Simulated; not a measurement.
# VO2: which magnetic order is lowest, part 2 of 2

Aim: find out whether VO2 carries moments, and which collinear order costs least.

Plane-wave spin-polarised DFT; first run at LDA with U = 4.16 eV on V d; each input names its own settings.

So far, largest site moment (μB): step 2 (run 1 (ferro ++)) 0.858; step 3 (run 2 (antiferro q=(1/2,1/2,1/2) +−+−)) 0.791.

The database entry behind the starting cell differs from later determinations by our own check (a about 0.6 % short), so it need not match the best structure at ambient conditions.

In doubt: couplings from runs with rigid moments are approximate, which bears on exchange couplings and what follows from them.

## (4) Run 3 (antiferro +−)

Level of this step: LDA with U = 4.16 eV on V d; plane-wave spin-polarised DFT, collinear, default PAW files, self-consistent single point.

The density is converged from the given moments; the state reached depends on that start.

The shells start from the occupation matrices of the lowest run so far, in the hope that the orders share one orbital state.

input.yaml

```yaml
crystal:
  lattice:
    - [4.53, 0.0, 0.0]
    - [0.0, 4.53, 0.0]
    - [0.0, 0.0, 2.869]
  atoms:
    - { symbol: V, position: [0.0, 0.0, 0.0], spin: 2.0 }
    - { symbol: V, position: [0.5, 0.5, 0.5], spin: -2.0 }
    - { symbol: O, position: [0.305, 0.305, 0.0] }
    - { symbol: O, position: [0.195, 0.805, 0.5] }
    - { symbol: O, position: [0.695, 0.695, 0.0] }
    - { symbol: O, position: [0.805, 0.195, 0.5] }
magnetization:
  spin_polarized: true
kpoints:
  mp_grid: { grid: [6, 6, 10] }
hamiltonian:
  xc: lda
  hubbard:
    occupation_matrices:
      a0_more:
        matrix:
          - [0.815, 0.0, 0.0, 0.0008, 0.2665]
          - [0.0, 0.2728, -0.0652, 0.0, 0.0]
          - [0.0, -0.0652, 0.2728, 0.0, 0.0]
          - [0.0008, 0.0, 0.0, 0.2089, 0.0005]
          - [0.2665, 0.0, 0.0, 0.0005, 0.5482]
      a0_less:
        matrix:
          - [0.1576, 0.0, 0.0, 0.0, -0.089]
          - [0.0, 0.2307, -0.0718, 0.0, 0.0]
          - [0.0, -0.0718, 0.2307, 0.0, 0.0]
          - [0.0, 0.0, 0.0, 0.1559, 0.0]
          - [-0.089, 0.0, 0.0, 0.0, 0.2415]
      a1_more:
        matrix:
          - [0.815, 0.0, 0.0, 0.0008, -0.2665]
          - [0.0, 0.2728, 0.0652, 0.0, 0.0]
          - [0.0, 0.0652, 0.2728, 0.0, 0.0]
          - [0.0008, 0.0, 0.0, 0.2089, -0.0005]
          - [-0.2665, 0.0, 0.0, -0.0005, 0.5482]
      a1_less:
        matrix:
          - [0.1576, 0.0, 0.0, 0.0, 0.089]
          - [0.0, 0.2307, 0.0718, 0.0, 0.0]
          - [0.0, 0.0718, 0.2307, 0.0, 0.0]
          - [0.0, 0.0, 0.0, 0.1559, 0.0]
          - [0.089, 0.0, 0.0, 0.0, 0.2415]
    sites:
      - { site: 0, l: d, u_eff: 4.16, starting_ns: [{ spin: up, occupation_matrix: a0_more }, { spin: down, occupation_matrix: a0_less }] }
      - { site: 1, l: d, u_eff: 4.16, starting_ns: [{ spin: up, occupation_matrix: a1_less }, { spin: down, occupation_matrix: a1_more }] }
    projectors: ortho-atomic
scf:
  occupations: { method: fermi_dirac, width: 0.1 }
  lower_state_search: "off"
checkpoint:
  write: ground.run
  compress: false
  write_wavefunctions: false
  write_every: 100000
```

On the command line:

```sh
$ dft run input.yaml --threads 4 --pin off --max-ram 8192MiB --backend cpu --events-out ev --progress --plain --runs-dir out
```

Numbers of over 12 decimals in the logs are rounded to 6 here.

Log:

```text
[...]
Crystal: 6 atoms, lattice volume = 58.874 Å³
Basis set: ecut = 420 eV, 1153 PW (Γ)
Bands: 33, of which v1, the nominal top of the filled ones, is band 25 counted from 1 (24 counted from 0)
Symmetry: 4 space group operations
k-points: 120 of 360
[...]
Starting moments: Σ|m| = 4 μB on 2 of 6 sites
[...]
Free energy (F): -7938.635019 eV
[...]
Internal energy: -7938.634244 eV  (E = F + TS)
E sigma→0 (E₀):  -7938.634631 eV
Entropy (-TS):   -0.000775 eV (-0.129 meV/atom)
Fermi energy:    10.416388 eV
[...]
--- Specified on-site occupations, and those of the state reported ---
  electrons in the specified blocks: 6.2682 specified, 6.2640 found
[...]
Occupation matrices written to <dir>
[key lines of the parts left out:]
SCF converged after 13 iterations
Magnetization: -0.0000 μB (25.0000 up, 25.0000 down)
```

Elapsed: 7.4 s, on 4 threads of Arm Neoverse V2, shared host; peak memory 0.66 GiB.

Site moment by atom:

```csv
atom,site moment (μB)
V1,0.799
V2,-0.799
O3,-0.012
O4,0.012
O5,-0.012
O6,0.012
```

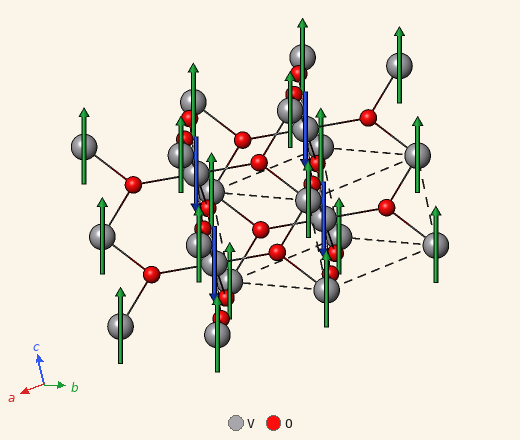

Site moment as arrows, the longest 0.799 μB. Up and down stand for the sign. Arrows give size and sign along the axis of quantisation, drawn up and down the page. The two directions have two colours. 2×1×2 cells are drawn. Some periodic images of atoms are drawn too.

The run ends antiferromagnetic, with moments up to 0.799 μB, 7.22 meV an atom above the first run in free energy.

## (5) Order 4, typed as antiferro q=(1/2,1/2,0) +−+−

A self-consistent run from these starting moments shows which magnetic state they lead to.

The shells start from the occupation matrices of the lowest run so far, in the hope that the orders share one orbital state.

This order needs a doubled cell of 12 atoms.

Edit input.yaml of step 4 so:

```diff
@@ -2,4 +2,4 @@
   lattice:
-    - [4.53, 0.0, 0.0]
-    - [0.0, 4.53, 0.0]
+    - [9.06, 0.0, 0.0]
+    - [4.53, 4.53, 0.0]
     - [0.0, 0.0, 2.869]
@@ -7,6 +7,12 @@
     - { symbol: V, position: [0.0, 0.0, 0.0], spin: 2.0 }
+    - { symbol: V, position: [0.5, 0.0, 0.0], spin: -2.0 }
+    - { symbol: V, position: [0.0, 0.5, 0.5], spin: 2.0 }
     - { symbol: V, position: [0.5, 0.5, 0.5], spin: -2.0 }
-    - { symbol: O, position: [0.305, 0.305, 0.0] }
+    - { symbol: O, position: [0.0, 0.305, 0.0] }
+    - { symbol: O, position: [0.5, 0.305, 0.0] }
+    - { symbol: O, position: [0.695, 0.805, 0.5] }
     - { symbol: O, position: [0.195, 0.805, 0.5] }
-    - { symbol: O, position: [0.695, 0.695, 0.0] }
+    - { symbol: O, position: [0.0, 0.695, 0.0] }
+    - { symbol: O, position: [0.5, 0.695, 0.0] }
+    - { symbol: O, position: [0.305, 0.195, 0.5] }
     - { symbol: O, position: [0.805, 0.195, 0.5] }
@@ -15,3 +21,3 @@
 kpoints:
-  mp_grid: { grid: [6, 6, 10] }
+  mp_grid: { grid: [3, 6, 10] }
 hamiltonian:
@@ -50,3 +56,5 @@
       - { site: 0, l: d, u_eff: 4.16, starting_ns: [{ spin: up, occupation_matrix: a0_more }, { spin: down, occupation_matrix: a0_less }] }
-      - { site: 1, l: d, u_eff: 4.16, starting_ns: [{ spin: up, occupation_matrix: a1_less }, { spin: down, occupation_matrix: a1_more }] }
+      - { site: 1, l: d, u_eff: 4.16, starting_ns: [{ spin: up, occupation_matrix: a0_less }, { spin: down, occupation_matrix: a0_more }] }
+      - { site: 2, l: d, u_eff: 4.16, starting_ns: [{ spin: up, occupation_matrix: a1_more }, { spin: down, occupation_matrix: a1_less }] }
+      - { site: 3, l: d, u_eff: 4.16, starting_ns: [{ spin: up, occupation_matrix: a1_less }, { spin: down, occupation_matrix: a1_more }] }
     projectors: ortho-atomic
```

Log:

```text
[...]
Crystal: 12 atoms, lattice volume = 117.749 Å³
Basis set: ecut = 420 eV, 2301 PW (Γ)
Bands: 66, of which v1, the nominal top of the filled ones, is band 50 counted from 1 (49 counted from 0)
Symmetry: 4 space group operations
k-points: 60 of 180
[...]
Starting moments: Σ|m| = 8 μB on 4 of 12 sites
[...]
Free energy (F): -15877.311419 eV
[...]
Internal energy: -15877.308926 eV  (E = F + TS)
E sigma→0 (E₀):  -15877.310172 eV
Entropy (-TS):   -0.002493 eV (-0.208 meV/atom)
Fermi energy:    10.360881 eV
[...]
--- Specified on-site occupations, and those of the state reported ---
  electrons in the specified blocks: 12.5364 specified, 12.5307 found
[...]
Occupation matrices written to <dir>
[key lines of the parts left out:]
SCF converged after 14 iterations
Magnetization: 0.0000 μB (50.0000 up, 50.0000 down)
```

Wall time 10 s (4 threads); peak memory 1 GiB.

The run ends antiferromagnetic, with moments up to 0.857 μB, 3.78 meV an atom above the first run in free energy.

## (6) Run 5 (antiferro q=(0,1/2,1/2) +−+−)

The shells start from the occupation matrices of the lowest run so far, in the hope that the orders share one orbital state.

The cell is doubled to 12 atoms to hold this order.

This run holds the same structure in another cell (a 9.060 → 4.530 Å, b 6.406 → 9.060 Å, c 2.869 → 5.362 Å, α 90.0 → 32.3°, γ 45.0 → 90.0°).

input.yaml, the sections that differ from step 5:

```yaml
crystal:
  lattice:
    - [4.53, 0.0, 0.0]
    - [0.0, 9.06, 0.0]
    - [0.0, 4.53, 2.869]
  atoms:
    - { symbol: V, position: [0.0, 0.0, 0.0], spin: 2.0 }
    - { symbol: V, position: [0.0, 0.5, 0.0], spin: -2.0 }
    - { symbol: V, position: [0.5, 0.0, 0.5], spin: 2.0 }
    - { symbol: V, position: [0.5, 0.5, 0.5], spin: -2.0 }
    - { symbol: O, position: [0.305, 0.1525, 0.0] }
    - { symbol: O, position: [0.305, 0.6525, 0.0] }
    - { symbol: O, position: [0.195, 0.1525, 0.5] }
    - { symbol: O, position: [0.195, 0.6525, 0.5] }
    - { symbol: O, position: [0.695, 0.3475, 0.0] }
    - { symbol: O, position: [0.695, 0.8475, 0.0] }
    - { symbol: O, position: [0.805, 0.8475, 0.5] }
    - { symbol: O, position: [0.805, 0.3475, 0.5] }
kpoints:
  mp_grid: { grid: [6, 6, 9] }
# magnetization, hamiltonian, scf, checkpoint: as in step 5
```

Log:

```text
[...]
Crystal: 12 atoms, lattice volume = 117.749 Å³
Basis set: ecut = 420 eV, 2309 PW (Γ)
Bands: 66, of which v1, the nominal top of the filled ones, is band 50 counted from 1 (49 counted from 0)
Symmetry: 4 space group operations
[...]
k-points: 112 of 324
[...]
Starting moments: Σ|m| = 8 μB on 4 of 12 sites
[...]
Free energy (F): -15877.347972 eV
[...]
Internal energy: -15877.346630 eV  (E = F + TS)
E sigma→0 (E₀):  -15877.347301 eV
Entropy (-TS):   -0.001342 eV (-0.112 meV/atom)
Fermi energy:    10.352731 eV
[...]
--- Specified on-site occupations, and those of the state reported ---
  electrons in the specified blocks: 12.5364 specified, 12.5328 found
[...]
Occupation matrices written to <dir>
[key lines of the parts left out:]
SCF converged after 16 iterations
Magnetization: 0.0000 μB (50.0000 up, 50.0000 down)
```

Wall time 20 s (4 threads); peak memory 1.5 GiB; 77 s of CPU time.

The run ends antiferromagnetic, with moments up to 0.790 μB, 0.730 meV an atom above the first run in free energy.

## (7) The states side by side

Lowest of the starts tried; no proof of the ground state. Ranking, by row:

```csv
typed order,final state,order kept,energy over the lowest (meV an atom),energy (meV a magnetic atom),largest moment (μB),net moment (μB a cell),atoms
ferro ++,ferromagnetic,yes,0,0,0.858,2,6
"antiferro q=(0,1/2,1/2) +-+-",antiferromagnetic,yes,0.73,2.19,0.79,0,12
"antiferro q=(1/2,1/2,1/2) +-+-",antiferromagnetic,yes,1.791,5.374,0.791,0,12
"antiferro q=(1/2,1/2,0) +-+-",antiferromagnetic,yes,3.776,11.33,0.857,0,12
antiferro +-,antiferromagnetic,yes,7.224,21.67,0.799,0,6
```

## (8) Check by the couplings

Couplings from a run on the lowest state (rigid moments), the nearest shells, then any above a tenth of the largest J:

```csv
pair,distance (Å),mean J (meV),range within the shell (meV)
V–V,2.87,-0.632,0
V–V,3.51,1.50,0
V–V,4.53,0.0411,0
V–V,5.36,-0.0402,0.039
V–V,5.74,-0.445,0
V–V,6.41,-0.379,0.78
V–V,7.02,-0.0373,0.053
V–V,7.30,1.4e-4,0
```

With E = −Σ J e·e over ordered pairs, summed pair by pair out to 10.54 Å, the orders cost (meV a magnetic atom):

```csv
typed order,self-consistent,from the couplings
ferro ++,0.0,0.0
"antiferro q=(0,1/2,1/2) +-+-",2.2,6.2
"antiferro q=(1/2,1/2,1/2) +-+-",5.4,8.9
"antiferro q=(1/2,1/2,0) +-+-",11.3,11.7
antiferro +-,21.7,23.2
```

## (9) Summary of results

- lowest state found: ferromagnetic (typed ferro ++)
- largest site moment in that state: 0.858 μB
- net moment a cell in that state: 2 μB
- next state: antiferromagnetic, 2.19 meV a magnetic atom higher

**Reading.** Of the runs that finished, the ferromagnetic state from the start «ferro ++» lies lowest, with moments up to 0.858 μB, 2.2 meV a magnetic atom below the next, an antiferromagnetic state. A coupling run on the lowest state with moments reads a negative rotation (-1.7 meV a cell at q = (0.00, 0.00, 0.20) of its cell, a point of a coarse mesh), so another order, collinear or not, may lie lower; for orders in the ranking the self-consistent energies outweigh this reading. The couplings rank the orders as the self-consistent runs do; the largest miss is 3.99 meV, on an order at 2.19 meV. These are free energies at a smearing of 0.1 eV; extrapolated to zero width the step to the next state is 1.78 meV a magnetic atom.

What this leaves open: The k meshes of the cells are not all equivalent, which blurs small differences. Only 5 distinct end states were reached, which is no proof of the ground state: further patterns and wavevectors are not in the ranking. The cell is a database entry; whether it is the phase that this substance takes at low temperature was not checked, so the results belong to this structure alone.

[Logs and program files are shortened in this print: banners, set-up blocks, solver, clock and traceback lines can be left out without a mark of their own.]

[Logs are printed without paths, hosts, clocks, repeated set-up lines and the standing remarks that a program may print on its own settings, such as how far it seeks lower states.]

[Hosts, paths, dates, database ids (printed as entryN), source tags and the programs' standing remarks are cut or masked in the printed files.]

[Where a cell is said to come from a database of computed structures, the database is the Materials Project.]
